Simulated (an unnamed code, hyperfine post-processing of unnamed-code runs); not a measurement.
# Hyperfine shifts in Li3MnPCO7 from spin-polarised DFT, part 2 of 2

Wanted: contact shifts and dipolar anisotropies of 7Li, 31P and 13C in paramagnetic Li3MnPCO7 at 320 K.

DFT, PBEsol+U, plane-wave PAW, default files, collinear spin, scalar-relativistic.

So far: Starting point; All moments parallel.

## (3) Spin flips

Above the ordering point the moments are not free: their couplings set the Weiss constant, which scales every shift. Reversing one ion measures these couplings, and shows at once how much of each shift that ion sends.

Input file input.yaml:

```yaml
crystal:
  lattice:
    - [6.710929, 0.0, 0.0]
    - [0.0, 8.330014, 0.0]
    - [0.0, 0.0, 5.280658]
  atoms:
    - { symbol: Mn, position: [0.0, 0.6692708652, 1.006295824], spin: -4.2 }
    - { symbol: Mn, position: [0.5, 0.3307291348, 0.506295824], spin: 4.2 }
    - { symbol: P, position: [0.0, 0.4202851178, 0.5153216979] }
    - { symbol: P, position: [0.5, 0.5797148822, 0.0153216979] }
    - { symbol: O, position: [0.3165354312, 0.6765825538, 0.919845914] }
    - { symbol: O, position: [0.6834645688, 0.6765825538, 0.919845914] }
    - { symbol: O, position: [0.5, 0.4056911242, 0.9026438797] }
    - { symbol: O, position: [0.0, 0.4383497524, 0.8091996408] }
    - { symbol: O, position: [0.0, 0.8915634936, 0.7592993626] }
    - { symbol: O, position: [0.5, 0.0765827889, 0.6798690895] }
    - { symbol: O, position: [0.5, 0.8619666734, 0.4207128052] }
    - { symbol: O, position: [0.1834645688, 0.3234174462, 0.419845914] }
    - { symbol: O, position: [0.8165354312, 0.3234174462, 0.419845914] }
    - { symbol: O, position: [0.0, 0.5943088758, 0.4026438797] }
    - { symbol: O, position: [0.5, 0.5616502476, 0.3091996408] }
    - { symbol: O, position: [0.5, 0.1084365064, 0.2592993626] }
    - { symbol: O, position: [0.0, 0.9234172111, 0.1798690895] }
    - { symbol: O, position: [0.0, 0.1380333266, 0.9207128052] }
    - { symbol: C, position: [0.0, 0.9852332077, 0.9556701727] }
    - { symbol: C, position: [0.5, 0.0147667923, 0.4556701727] }
    - { symbol: Li, position: [0.5, 0.9290610408, 0.9877582268] }
    - { symbol: Li, position: [0.7897038105, 0.293478397, 1.0172017363] }
    - { symbol: Li, position: [0.2102961895, 0.293478397, 1.0172017363] }
    - { symbol: Li, position: [0.0, 0.0709389592, 0.4877582268] }
    - { symbol: Li, position: [0.7102961895, 0.706521603, 0.5172017363] }
    - { symbol: Li, position: [0.2897038105, 0.706521603, 0.5172017363] }
magnetization:
  spin_polarized: true
kpoints:
  mp_grid: { grid: [4, 3, 4] }
scf:
  lower_state_search: "off"
  occupations: { method: fermi_dirac, width: 0.02 }
hamiltonian:
  xc: pbesol
  hubbard: [{ species: Mn, l: d, u_eff: 3.9 }]
output:
  efg:
    contact_densities: true
    quadrupole_moments_barn: { Mn: 0.33, O: -0.02558, Li: -0.0401 }
  forces: false
```

Run with:

```
$ dft run input.yaml --threads 4 --pin off --max-ram 16384MiB --backend cpu --events-out ev --progress --plain --runs-dir out
```

The log of the run:

```text
[a pick of lines, long numbers rounded; other set-up, energy and force rows are left out]
[...]
atom   1  Mn V_zz =    +1.418382   η = 0.6735   by run symmetry: allowed   C_q = +11.3178 MHz
[...]
atom   2  Mn V_zz =    +1.420100   η = 0.6756   by run symmetry: allowed   C_q = +11.3315 MHz
[...]
atom   3  P  V_zz =    +0.416090   η = 0.8349   by run symmetry: allowed
[...]
atom   4  P  V_zz =    +0.416149   η = 0.8349   by run symmetry: allowed
[...]
atom   5  O  V_zz =    +8.361538   η = 0.1592   by run symmetry: allowed   C_q = -5.1718 MHz
[...]
atom   6  O  V_zz =    +8.361538   η = 0.1592   by run symmetry: allowed   C_q = -5.1718 MHz
[...]
atom   7  O  V_zz =    +8.124256   η = 0.0061   by run symmetry: allowed   C_q = -5.0250 MHz
[...]
atom   8  O  V_zz =    +9.479484   η = 0.0061   by run symmetry: allowed   C_q = -5.8633 MHz
[...]
atom  16  O  V_zz =   +10.673406   η = 0.6722   by run symmetry: allowed   C_q = -6.6017 MHz
[...]
atom  17  O  V_zz =   +10.485882   η = 0.7437   by run symmetry: allowed   C_q = -6.4857 MHz
[...]
atom  18  O  V_zz =   +11.056844   η = 0.9372   by run symmetry: allowed   C_q = -6.8389 MHz
[...]
atom  19  C  V_zz =    +2.599786   η = 0.0150   by run symmetry: allowed
[...]
atom  20  C  V_zz =    +2.599765   η = 0.0150   by run symmetry: allowed
[...]
atom  21  Li V_zz =    +0.247859   η = 0.2760   by run symmetry: allowed   C_q = -0.2403 MHz
[...]
atom  22  Li V_zz =    +0.157827   η = 0.6825   by run symmetry: allowed   C_q = -0.1530 MHz
[...]
atom  23  Li V_zz =    +0.157827   η = 0.6825   by run symmetry: allowed   C_q = -0.1530 MHz
[...]
atom  24  Li V_zz =    +0.247845   η = 0.2760   by run symmetry: allowed   C_q = -0.2403 MHz
[...]
atom  25  Li V_zz =    +0.157816   η = 0.6824   by run symmetry: allowed   C_q = -0.1530 MHz
[...]
atom  26  Li V_zz =    +0.157816   η = 0.6824   by run symmetry: allowed   C_q = -0.1530 MHz
[...]
Occupation matrices written to <dir>
```

It took 54 s on 4 threads of Arm Neoverse V2, shared host; peak memory 1.8 GiB; 3.5 min of CPU time.

The parallel state has -18795.4702 eV at zero smearing. Each flip reverses one ion with all its periodic images. It gives an energy and, by half the change of the contact field, the share of that set of ions in each shift at 320 K (ppm; atoms of one site can get unlike shares):

```tsv
atom reversed	energy (eV)	change (meV)	Li(1)	Li(2)	P	C	O(1)	O(2)	O(3)
Mn1	-18795.4712	-1.0	40 / 236	-37 / 8.9	6240 / 7010	0.6 / 867	414 / 14800	306 / 12500	85 / 14400
```

In mean-field theory Θ = ΔE (S + 1) / (6 S k_B): Θ = -3 K. Couplings between an ion and its own images are missing, and in this cell images lie no farther than 1.2 times the shortest distance between magnetic ions, so couplings that may matter are lost and this Θ is not relied on. Θ = 0 is used for the shifts.

## (4) Cost against result

Spin transfer to the ligands hangs on how far the functional delocalises the open shell, so other levels show how much the fields depend on it.

Contact fields (T) with all moments parallel; times on 4 threads of Arm Neoverse V2, shared host.

```tsv
level	moment (μB)	time	Li(1)	Li(2)	P	C	O(1)	O(2)
PBEsol +U Mn 3.9 eV	10.00	59 s	0.0564	-0.00575	2.71	0.177	3.10	2.61
PBEsol	10.00	48 s	0.0794	-0.00457	3.47	0.176	4.01	3.45
PBEsol +U Mn 5 eV	10.00	49 s	0.0514	-0.00560	2.54	0.178	2.88	2.40
```

## (5) Scaling to the paramagnet

The shift is δ = B · g μB (S + 1) / (3 k_B (T − Θ)) with g = 2; at 320 K and Θ = 0 K one tesla gives 4898 ppm. The anisotropy is a sum over point dipoles on the Mn ions, scaled alike; on atoms bound to Mn, spin in their own p shell adds an anisotropy that this leaves out.

```tsv
site	nucleus	δ_iso (ppm)	reduced anisotropy (ppm)	asymmetry
Li(1)	7Li	276	599	0.98
Li(2)	7Li	-28	-628	0.69
P	31P	13200	-932	0.78
C	13C	867	2620	0.01
O(1)	17O	15200	4250	0.06
O(2)	17O	12800	4820	0.14
O(3)	17O	14500	3540	0.29
O(4)	17O	10100	3830	0.13
O(5)	17O	9750	3780	0.06
O(6)	17O	549	696	0.57
```

The reduced anisotropy is δ_zz − δ_iso, with zz the principal value farthest from δ_iso. The Weiss constant adds its own doubt: exchange couplings from semilocal functionals with a U can miss even their sign, and a Θ lower by 100 K would lower every shift by 24 %.

7Li MAS at 11.7 T (193.6 MHz), 20 kHz, 320 K; contact and dipolar shift alone, no orbital or quadrupolar part; lines under 1.5 % of the strongest are left out. Lines of the NMR spectrum (strongest = 100):

```tsv
position (ppm)	label	intensity
-751.2	Li(2) -7	4.8
-647.9	Li(2) -6	14
-544.6	Li(2) -5	34
-447.0	Li(1) -7	1.7
-441.3	Li(2) -4	55
-343.7	Li(1) -6	5.7
-338.0	Li(2) -3	68
-240.4	Li(1) -5	15
-234.7	Li(2) -2	38
-137.1	Li(1) -4	29
-131.4	Li(2) -1	70
-33.8	Li(1) -3	35
-28.1	Li(2) centre	100
69.5	Li(1) -2	29
75.2	Li(2) +1	93
172.8	Li(1) -1	42
178.5	Li(2) +2	97
276.1	Li(1) centre	54
281.7	Li(2) +3	77
379.4	Li(1) +1	42
385.0	Li(2) +4	51
482.7	Li(1) +2	27
488.3	Li(2) +5	20
586.0	Li(1) +3	34
591.6	Li(2) +6	6.2
689.3	Li(1) +4	29
694.9	Li(2) +7	1.6
792.6	Li(1) +5	15
895.9	Li(1) +6	5.9
999.2	Li(1) +7	1.8
```

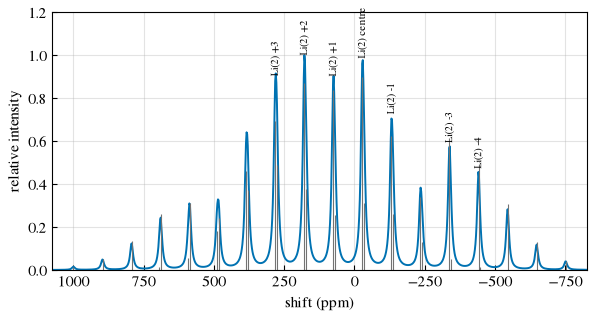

The NMR spectrum, broadened with Lorentzians of width 13 ppm; bars mark the lines.

31P MAS at 11.7 T (201.8 MHz), 20 kHz, 320 K; contact and dipolar shift alone, no orbital or quadrupolar part; lines under 1.5 % of the strongest are left out. Lines of the NMR spectrum (strongest = 100):

```tsv
position (ppm)	label	intensity
12159.7	P -11	2.5
12258.8	P -10	7.1
12357.9	P -9	17
12457.0	P -8	33
12556.1	P -7	49
12655.2	P -6	55
12754.2	P -5	41
12853.3	P -4	47
12952.4	P -3	51
13051.5	P -2	58
13150.6	P -1	66
13249.7	P centre	86
13348.8	P +1	100
13447.9	P +2	87
13546.9	P +3	65
13646.0	P +4	49
13745.1	P +5	67
13844.2	P +6	61
13943.3	P +7	41
14042.4	P +8	20
14141.5	P +9	8.1
14240.6	P +10	2.7
```

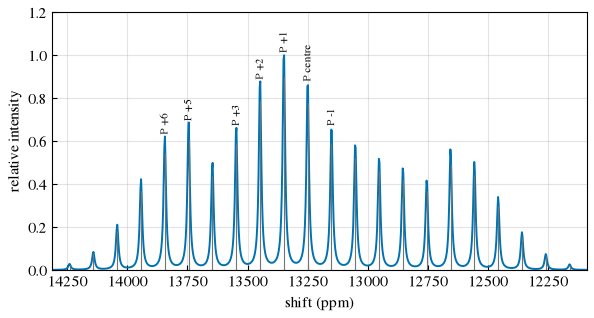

The NMR spectrum, broadened with Lorentzians of width 12 ppm; bars mark the lines.

## (6) What came out

```
spin of Mn                                   : 2.50
Weiss constant, mean field (rough, not used) : -3 K
7Li contact shift at 320 K, Θ = 0 K          : 276, -28 ppm
31P contact shift at 320 K, Θ = 0 K          : 13200 ppm
13C contact shift at 320 K, Θ = 0 K          : 867 ppm
17O contact shift at 320 K, Θ = 0 K          : 15200, 12800, 14500, 10100, 9750, 549 ppm
```

At 320 K the Mn moments shift 7Li on Li(1) by 276 ppm, 7Li on Li(2) by -28 ppm, 31P on P by 13200 ppm, 13C on C by 867 ppm, 17O on O(1) by 15200 ppm and 17O on O(2) by 12800 ppm, scaled with a pure Curie law. No measured Weiss constant is at hand, and the one from single flips is too rough to scale with, so the shifts are given for a pure Curie law; each 30 K of Θ would move them by about 9 %. Over the levels shown that keep the moment, the field at Li(1) runs from 0.0514 T (PBEsol +U Mn 5 eV) to 0.0794 T (PBEsol). 1 further run of this session (trial settings, or flips that did not finish) is not shown. The shift of Li(2) is negative: the spin density at the nucleus is opposite to the Mn moments, the mark of spin polarisation outweighing delocalisation. All this holds only well above the ordering temperature and the strongest exchange, neither of which is computed. The orbital (chemical) shift and the pseudocontact shift from g anisotropy are not included. For anions bound to the magnetic ion the point-dipole anisotropy lacks the spin in their own p orbitals, and their lines are broad and relax fast. On O(6) total and valence fields differ by over a quarter of the total (by up to 0.45 times the total); that core part hangs on the functional and on the program's treatment of the cores, and where it exceeds the total neither size nor sign of the shift is settled. The dipole sum is for a spherical crystallite; bulk susceptibility, which broadens real lines, and quadrupolar couplings are left out.

[Logs are printed without paths, hosts, clocks, repeated set-up lines and the standing remarks that a program may print on its own settings, such as how far it seeks lower states.]

[Hosts, paths, dates, database ids (printed as entryN), source tags and the programs' standing remarks are cut or masked in the printed files.]
